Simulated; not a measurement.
# Relaxation around an S interstitial in ThS₂

An S interstitial in ThS₂, a crystal with space group Pnma: charge state −2, in a supercell of 49 atoms. The atoms were relaxed with r²SCAN.

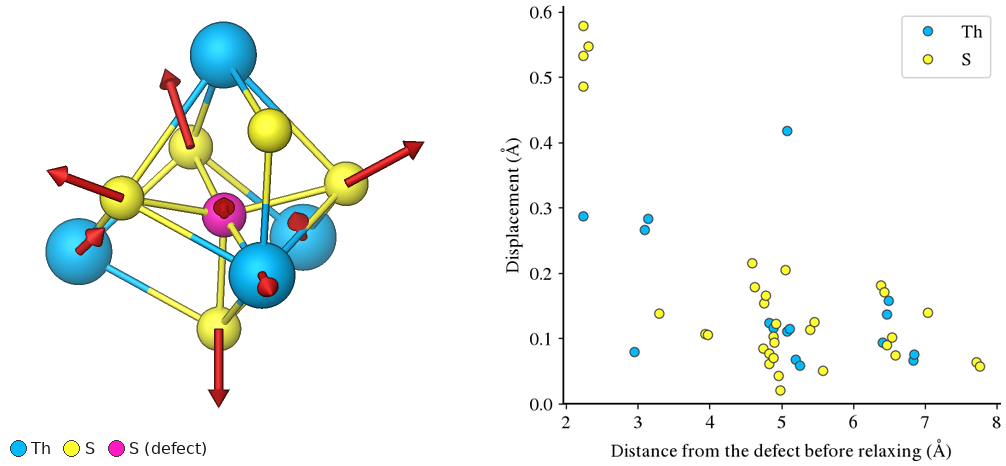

Left: the surroundings of the defect before relaxing, with arrows 3 times as long as the displacements. Right: how far each other atom moves.

The nearest neighbours of the S atom are one Th and four S. Their distance from it grows from 2.25 to 2.74 Å on average. Three Th from farther out come as near as that, 2.77–2.89 Å away. S itself leaves the site's centre by 0.20 Å. The largest displacement of another atom is 0.58 Å; beyond 4.3 Å, half the shortest distance between a defect and its periodic image, no atom moves by more than 0.42 Å.

The run (relaxation of atoms, r2SCAN, Th16S33, 49 atoms, charge -2, k-mesh 1×1×1, cutoff 500 eV) took 4.5 min on 4 threads of Arm Neoverse V1, shared host.
